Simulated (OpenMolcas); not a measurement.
# Os⁴⁺ among point charges: CASSCF and CASPT2 levels and susceptibility

Aim: the splitting of the states of Os⁴⁺ in the field of 2 point charges, its lowest levels with spin-orbit coupling and its magnetic susceptibility.

Method: state-averaged CASSCF and CASPT2, spin-orbit coupling by RASSI with atomic mean-field integrals. Code: OpenMolcas 26.06.

### Step 1. The atom as given

* Species: Os⁴⁺ (osmium, Z = 76, 72 electrons)
* Basis: ANO-RCC-VDZP [7s6p4d2f1g], 68 functions
* Scalar Hamiltonian: DKH2, point nucleus
* Inactive shells: 1s 2s 2p 3s 3p 3d 4s 4p 4d 4f 5s 5p
* Active space: 4 electrons in 5 orbitals (5d)
* Some configurations of this space: 5d4
* Orbitals: optimised for each spin and parity, averaged over all roots

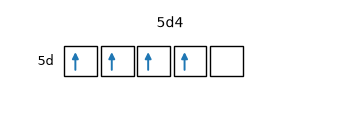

Occupation of the outer shells (arrows by Hund's rule).

The ion sits among 2 point charges of -2 e arranged as a linear pair (D∞h), 1.98 Å from the ion.

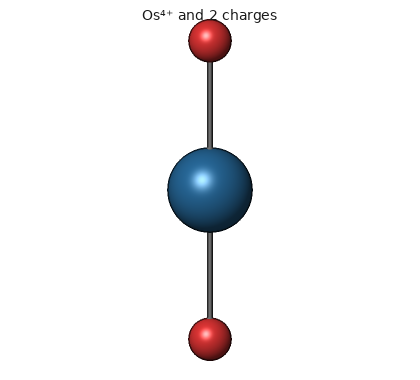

The ion and the point charges (red).

The work runs as a chain of OpenMolcas steps in one folder; each step below is one input file. Labels, J, g values, rates, χT and fits are worked out afterwards by a script from the matrices that RASSI stores. The input lists half of the charges; inversion (Group=XYZ) makes the rest.

### Step 2. Basis and integrals

Input file a.inp:

```
&GATEWAY
Coord
1

Os 0.0 0.0 0.0
Basis=ANO-RCC-VDZP
Group=XYZ
NoMove
AngMom=0.0 0.0 0.0
AMFI
XField
1 Angstrom 0
0.000000 0.000000 1.980000 -2.000000
&SEWARD
```

The log of the run:

```text
Basis set label: OS.ANO-RCC...7S6P4D2F1G.

      Electronic valence basis set:
      ------------------
      Associated Effective Charge  76.000000 au
      Associated Actual Charge     76.000000 au
      Nuclear Model: Point charge

      Shell  nPrim  nBasis  Cartesian Spherical Contaminant
         s      24       7        X
         p      21       6        X
         d      15       4                 X
         f      11       2                 X
         g       4       1                 X
                  Relativistic Douglas-Kroll-Hess integrals:
                    - DKH order of Hamiltonian: 2
                    - DKH order of Properties : 0
                  Atomic mean-field integrals
```

### Step 3. CASSCF: quintets of even parity, 5 roots

Input file a.inp:

```
&RASSCF
FileOrb=start.orb
Symmetry=1
Spin=5
nActEl=4 0 0
Inactive=15 19
Ras2=5 0
CIRoot=5 5 1
SDav=5
CIMx=300
Iter=120 100
PrWF=0.3
OrbListing=Nothing
MaxOrb=0
>>> COPY $Project.JobIph JOB001
```

start.orb holds the contracted functions of the basis, ordered by shell, or the orbitals of the step before.

The log of the run, shortened:

```text
[...]
      Number of active orbitals                  5
[...]
      Spin quantum number                      2.0
[...]
      Active orbitals                            5   0
[...]
      Number of CSFs                             5
      Number of root(s) required                 5
[...]
      Convergence after  9 iterations
[...]
      Natural orbitals and occupation numbers for root  1
      sym 1:   1.000000   1.000000   0.000000   1.000000   1.000000
      Natural orbitals and occupation numbers for root  2
      sym 1:   1.000000   1.000000   1.000000  -0.000000   1.000000
      Natural orbitals and occupation numbers for root  3
      sym 1:   1.000000   0.000000   1.000000   1.000000   1.000000
::    RASSCF root number  1 Total energy: -17238.63327006
::    RASSCF root number  2 Total energy: -17238.60610515
::    RASSCF root number  3 Total energy: -17238.60610515
::    RASSCF root number  4 Total energy: -17238.53867439
::    RASSCF root number  5 Total energy: -17238.53867439
```

### Step 4. Reference wave functions, triplets of even parity, 45 roots

Input file a.inp:

```
&RASSCF
FileOrb=start.orb
Symmetry=1
Spin=3
nActEl=4 0 0
Inactive=15 19
Ras2=5 0
CIRoot=45 45 1
SDav=45
CIMx=300
Iter=120 100
PrWF=0.3
OrbListing=Nothing
MaxOrb=0
>>> COPY $Project.JobIph JOB002
```

The log of the run, shortened:

```text
[...]
      Number of active orbitals                  5
[...]
      Spin quantum number                      1.0
[...]
      Active orbitals                            5   0
[...]
      Number of CSFs                            45
      Number of root(s) required                45
[...]
      Convergence after  7 iterations
[...]
      Natural orbitals and occupation numbers for root  1
      sym 1:   1.359631   0.580298   0.120143   0.580298   1.359631
      Natural orbitals and occupation numbers for root  2
      sym 1:   1.359631   0.580298   0.120143   0.580298   1.359631
      Natural orbitals and occupation numbers for root  3
      sym 1:   1.405090   0.514855   0.167701   0.507184   1.405170
::    RASSCF root number  1 Total energy: -17238.57072817
::    RASSCF root number  2 Total energy: -17238.57072817
::    RASSCF root number  3 Total energy: -17238.56496510
[...]
::    RASSCF root number 27 Total energy: -17238.45861816
::    RASSCF root number 28 Total energy: -17238.45861816
::    RASSCF root number 29 Total energy: -17238.45688645
::    RASSCF root number 30 Total energy: -17238.45688645
```

### Step 5. CASSCF: singlets of even parity, 50 roots

Input file a.inp:

```
&RASSCF
FileOrb=start.orb
Symmetry=1
Spin=1
nActEl=4 0 0
Inactive=15 19
Ras2=5 0
CIRoot=50 50 1
SDav=50
CIMx=300
Iter=120 100
PrWF=0.3
OrbListing=Nothing
MaxOrb=0
>>> COPY $Project.JobIph JOB003
```

The log of the run, shortened:

```text
[...]
      Number of active orbitals                  5
[...]
      Spin quantum number                      0.0
[...]
      Active orbitals                            5   0
[...]
      Number of CSFs                            50
      Number of root(s) required                50
[...]
      Convergence after  7 iterations
[...]
      Natural orbitals and occupation numbers for root  1
      sym 1:   1.614644   0.259305   0.252103   0.259305   1.614644
      Natural orbitals and occupation numbers for root  2
      sym 1:   1.435726   0.511811   0.104925   0.511811   1.435726
      Natural orbitals and occupation numbers for root  3
      sym 1:   1.435726   0.511811   0.104925   0.511811   1.435726
::    RASSCF root number  1 Total energy: -17238.53636327
::    RASSCF root number  2 Total energy: -17238.52423687
::    RASSCF root number  3 Total energy: -17238.52423687
[...]
::    RASSCF root number 27 Total energy: -17238.42753548
::    RASSCF root number 28 Total energy: -17238.42302394
::    RASSCF root number 29 Total energy: -17238.42302394
::    RASSCF root number 30 Total energy: -17238.40366733
```

### Step 6. State interaction with spin-orbit coupling

Input file a.inp:

```
&RASSI
NrOfJobIphs=3 5 45 50
1 2 3 4 5
1 2 3 4 5 6 7 8 9 10 11 12 13 14 15 16 17 18 19 20 21 22 23 24 25 26 27
28 29 30 31 32 33 34 35 36 37 38 39 40 41 42 43 44 45
1 2 3 4 5 6 7 8 9 10 11 12 13 14 15 16 17 18 19 20 21 22 23 24 25 26 27
28 29 30 31 32 33 34 35 36 37 38 39 40 41 42 43 44 45 46 47 48 49 50
IphNames
JOB001
JOB002
JOB003
EJob
SpinOrbit
DIPRint=1.0
SOCoupling=1000.0
Subsets=2
Property=9
'ANGMOM' 1 'ANGMOM' 2 'ANGMOM' 3 'MLTPL  1' 1 'MLTPL  1' 2 'MLTPL  1' 3
'AMFI' 1 'AMFI' 2 'AMFI' 3
SOProperty=3
'ANGMOM' 1 'ANGMOM' 2 'ANGMOM' 3
```

The log of the run:

```text
SPIN-FREE ENERGIES:
  (Shifted by EMIN (a.u.) =     -17238.6332700604)

 SF State       Relative EMIN(au)   Rel lowest level(eV)    D:o, cm**(-1)      L_eff

     1             0.0000000000        0.0000000000              0.0000         1.9
     2             0.0271649123        0.7391949223           5962.0091         1.9
     3             0.0271649123        0.7391949223           5962.0091         1.9
     6             0.0625418918        1.7018515757          13726.3587         4.1
     7             0.0625418918        1.7018515757          13726.3587         4.1
     8             0.0683049577        1.8586725873          14991.2054         2.7
     9             0.0683049577        1.8586725873          14991.2054         2.7
    10             0.0812753755        2.2116156341          17837.8831         4.0
    11             0.0812753755        2.2116156341          17837.8831         4.0
    12             0.0862642982        2.3473711367          18932.8250         4.6
    13             0.0862642982        2.3473711367          18932.8250         4.6
     4             0.0945956709        2.5740793381          20761.3500         2.0
     5             0.0945956709        2.5740793381          20761.3500         2.0
    14             0.0963213287        2.6210368801          21140.0881         2.0
    51             0.0969067918        2.6369681409          21268.5824         3.8
    16             0.1031858672        2.8078304887          22646.6802         3.1
    15             0.1031858672        2.8078304887          22646.6802         3.1
    52             0.1090331939        2.9669443533          23930.0200         3.4
    53             0.1090331939        2.9669443533          23930.0200         3.4
    17             0.1098555592        2.9893220514          24110.5083         3.3
    18             0.1127017806        3.0667716833          24735.1818         5.0
    19             0.1127017806        3.0667716833          24735.1818         5.0
    20             0.1129300921        3.0729843539          24785.2903         3.8
    21             0.1129300921        3.0729843539          24785.2903         3.8
    54             0.1175171040        3.1978033067          25792.0231         4.2
    55             0.1175171040        3.1978033067          25792.0231         4.2
    56             0.1191768121        3.2429662648          26156.2869         6.0
    57             0.1191768121        3.2429662648          26156.2869         6.0
    22             0.1274641824        3.4684770997          27975.1544         4.7
    23             0.1331099671        3.6221067271          29214.2610         3.3
    24             0.1331099671        3.6221067271          29214.2610         3.3
    25             0.1385799878        3.7709535750          30414.7917         3.0
    26             0.1385799878        3.7709535750          30414.7917         3.0
    58             0.1411800476        3.8417048046          30985.4389         4.3
    59             0.1411800476        3.8417048046          30985.4389         4.3
    60             0.1439246337        3.9163887975          31587.8059         1.9
    61             0.1450844446        3.9479488597          31842.3550         5.9
    62             0.1450844446        3.9479488597          31842.3550         5.9
    63             0.1581765658        4.3042036257          34715.7435         5.7
    64             0.1581765658        4.3042036257          34715.7435         5.7
Eigenvalues of complex Hamiltonian:
   -----------------------------------
  (Shifted by EMIN (a.u.) =     -17238.6332700604)

 SO State       Relative EMIN(au)   Rel lowest level(eV)    D:o, cm**(-1)     J-value

     1            -0.0363893037        0.0000000000              0.0000         1.1
     2            -0.0267902212        0.2612043396           2106.7551         1.3
     3            -0.0267902212        0.2612043402           2106.7551         1.3
     4            -0.0180188246        0.4998862025           4031.8541         1.9
     5            -0.0180188246        0.4998862025           4031.8541         1.9
     6             0.0062238015        1.1595616631           9352.4955         2.2
     7             0.0088878397        1.2320538376           9937.1844         2.2
     8             0.0088878397        1.2320538376           9937.1844         2.2
     9             0.0092782013        1.2426761165          10022.8588         2.3
    10             0.0092782013        1.2426761170          10022.8588         2.3
    11             0.0132646317        1.3511524149          10897.7792         3.4
    12             0.0157379005        1.4184534874          11440.5989         2.7
    13             0.0157379005        1.4184534874          11440.5989         2.7
    14             0.0158710741        1.4220773248          11469.8271         3.3
    15             0.0158710741        1.4220773255          11469.8272         3.3
    16             0.0346835735        1.9339915125          15598.6935         2.5
    17             0.0346835735        1.9339915125          15598.6935         2.5
    18             0.0357470574        1.9629303828          15832.1012         2.1
    19             0.0357470574        1.9629303828          15832.1012         2.1
    20             0.0454061934        2.2257688629          17952.0366         2.1
    21             0.0462263133        2.2480854635          18132.0321         2.4
    22             0.0462263133        2.2480854635          18132.0321         2.4
    23             0.0519033863        2.4025664890          19378.0056         2.3
    24             0.0519033864        2.4025664915          19378.0056         2.3
    25             0.0570387530        2.5423069352          20505.0883         2.9
    26             0.0570387530        2.5423069353          20505.0883         2.9
    27             0.0576639021        2.5593181088          20642.2927         2.2
    28             0.0588897981        2.5926764403          20911.3457         2.4
    29             0.0588897981        2.5926764404          20911.3457         2.4
    30             0.0674249676        2.8249302345          22784.5989         2.5
    31             0.0706952742        2.9139198098          23502.3483         3.8
    32             0.0706952742        2.9139198098          23502.3483         3.8
    33             0.0722045355        2.9549889010          23833.5928         2.8
    34             0.0722045355        2.9549889028          23833.5928         2.8
    35             0.0732035414        2.9821732381          24052.8493         2.8
    36             0.0732035414        2.9821732381          24052.8493         2.8
    37             0.0757012215        3.0501385749          24601.0267         3.2
    38             0.0758804032        3.0550143576          24640.3525         2.3
    39             0.0758804032        3.0550143576          24640.3525         2.3
    40             0.0765525265        3.0733037648          24787.8665         3.3
    41             0.0765525266        3.0733037668          24787.8666         3.3
Weights of the five most important spin-orbit-free states for each spin-orbit state.

 SO State  Total energy (au)           Spin-free states, spin, and weights
 -------------------------------------------------------------------------------------------------------
    1        -0.036389       1 2.0  0.4958    3 2.0  0.1326    2 2.0  0.1326   14 1.0  0.1046   25 1.0  0.0208
    2        -0.026790       1 2.0  0.6435    3 2.0  0.1828   14 1.0  0.0642    2 2.0  0.0640   25 1.0  0.0142
    3        -0.026790       1 2.0  0.6435    2 2.0  0.1828   14 1.0  0.0642    3 2.0  0.0640   26 1.0  0.0142
    4        -0.018019       1 2.0  0.7463    9 1.0  0.0689    8 1.0  0.0689    2 2.0  0.0322    3 2.0  0.0322
    5        -0.018019       1 2.0  0.7463    9 1.0  0.0689    8 1.0  0.0689    2 2.0  0.0322    3 2.0  0.0322
    6         0.006224       2 2.0  0.4060    3 2.0  0.4060    4 2.0  0.0325    5 2.0  0.0325   25 1.0  0.0258
    7         0.008888       3 2.0  0.1983    2 2.0  0.1983   11 1.0  0.0886   10 1.0  0.0886    7 1.0  0.0868
    8         0.008888       3 2.0  0.1983    2 2.0  0.1983   11 1.0  0.0886   10 1.0  0.0886    6 1.0  0.0868
    9         0.009278       2 2.0  0.5591    3 2.0  0.3291   17 1.0  0.0243   27 1.0  0.0201    1 2.0  0.0163
   10         0.009278       3 2.0  0.5591    2 2.0  0.3291   17 1.0  0.0243   27 1.0  0.0201    1 2.0  0.0163
   11         0.013265       1 2.0  0.3783    3 2.0  0.1706    2 2.0  0.1706   27 1.0  0.0448    4 2.0  0.0294
   12         0.015738       3 2.0  0.3487    2 2.0  0.3487    8 1.0  0.0743    9 1.0  0.0743   16 1.0  0.0558
```

These steps took 24 s in all on 1 thread, shared host.

Spin-free states, with their symmetry labels:

| state | degeneracy | E (cm-1) | free-ion L (%) |
| --- | --- | --- | --- |
| 5Sigma | 1 | 0 | D (100) |
| 5Pi | 2 | 5962 | D (100) |
| 3Phi | 2 | 13726 | H (40) |
| 3Pi | 2 | 14991 | D (36) |
| 3Delta | 2 | 17838 | G (39) |
| 3Gamma | 2 | 18933 | H (65) |
| 5Delta | 2 | 20761 | D (100) |
| 3Sigma | 1 | 21140 | P (55) |
| 1Sigma | 1 | 21269 | G (59) |
| 3Delta | 2 | 22647 | F (59) |
| 1Phi | 2 | 23930 | F (69) |
| 3Sigma | 1 | 24111 | G (64) |
| 3H | 2 | 24735 | H (100) |
| 3Pi | 2 | 24785 | H (44) |
| 1Pi | 2 | 25792 | G (72) |
| 1I | 2 | 26156 | I (100) |
| 3Sigma | 1 | 27975 | H (90) |
| 3Phi | 2 | 29214 | F (81) |
| 3Pi | 2 | 30415 | P (45) |
| 1Delta | 2 | 30985 | G (70) |
| 1Sigma | 1 | 31588 | S (48) |
| 1H | 2 | 31842 | I (100) |
| 1Gamma | 2 | 34716 | I (91) |
| 1Delta | 2 | 34781 | D (63) |

With spin-orbit coupling:

```tsv
E (cm-1)	Degeneracy	2S+1	g
0.0	1	5	
2107	2	5	0.00 0.00 3.94
4032	2	5	0.00 0.00 7.44
9352	1	5	
9937	2	3	0.00 0.00 8.15
10023	2	5	0.00 0.00 4.75
10898	1	5	
11441	2	5	0.00 0.00 5.79
11470	2	5	0.00 0.00 2.93
15599	2	3	0.00 0.00 5.44
15832	2	5	0.00 0.00 7.71
17952	1	3	
18132	2	3	0.00 0.00 9.29
19378	2	3	0.00 0.00 2.12
20505	2	3	0.00 0.00 3.06
20642	1	5	
20911	2	3	0.00 0.00 8.84
22785	1	5	
23502	2	3	0.00 0.00 7.15
23834	2	5	0.00 0.00 0.62
24053	2	3	0.00 0.00 4.12
24601	1	1	
24640	2	3	0.00 0.00 11.66
24788	2	3	0.00 0.00 2.34
```

The table of states holds 24 of 58 computed; the rest, higher up, is left out. Principal g values are given for doublets only; a zero marks a field direction without first-order Zeeman splitting.

Powder χT (cm³ K/mol): 0.00 at 2 K, 0.00 at 5 K, 0.01 at 10 K, 0.01 at 20 K, 0.03 at 50 K, 0.07 at 100 K, 0.10 at 150 K, 0.14 at 200 K, 0.17 at 250 K, 0.20 at 300 K.

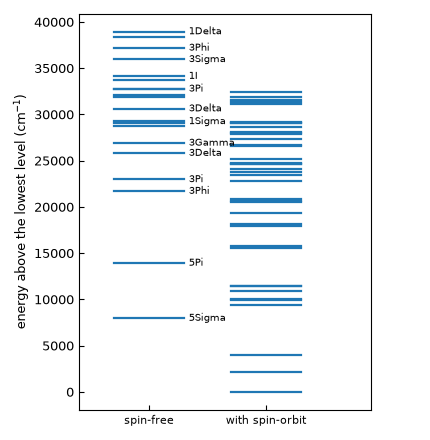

The states in the field without (left) and with (right) spin-orbit coupling.

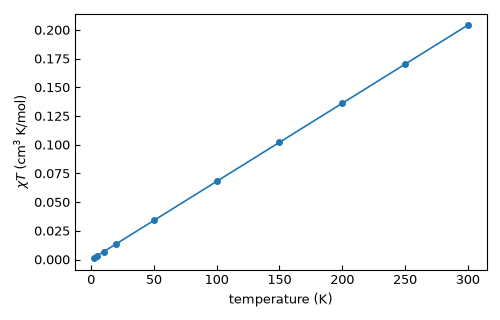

χT against temperature.

Orbitals of the lowest block (energies include the constant potential of the surroundings):

| shell | space | energy (hartree) | mean occupation | ⟨r²⟩ (bohr²) |
| --- | --- | --- | --- | --- |
| 1s | inactive | -2724.4015 | 2.000 | 0.000402 |
| 2s | inactive | -480.6845 | 2.000 | 0.00656 |
| 2p | inactive | -420.5106 | 6.000 | 0.00546 |
| 3s | inactive | -114.7337 | 2.000 | 0.0428 |
| 3p | inactive | -96.6352 | 6.000 | 0.0435 |
| 3d | inactive | -75.4821 | 10.000 | 0.0364 |
| 4s | inactive | -25.9719 | 2.000 | 0.211 |
| 4p | inactive | -19.8964 | 6.000 | 0.239 |
| 4d | inactive | -12.0214 | 10.000 | 0.277 |
| 4f | inactive | -3.2567 | 14.000 | 0.370 |
| 5s | inactive | -4.5835 | 2.000 | 1.16 |
| 5p | inactive | -2.8841 | 6.000 | 1.51 |
| 5d | RAS2 |  | 4.000 | 2.87 |

(Continued in part 2 of 2.)
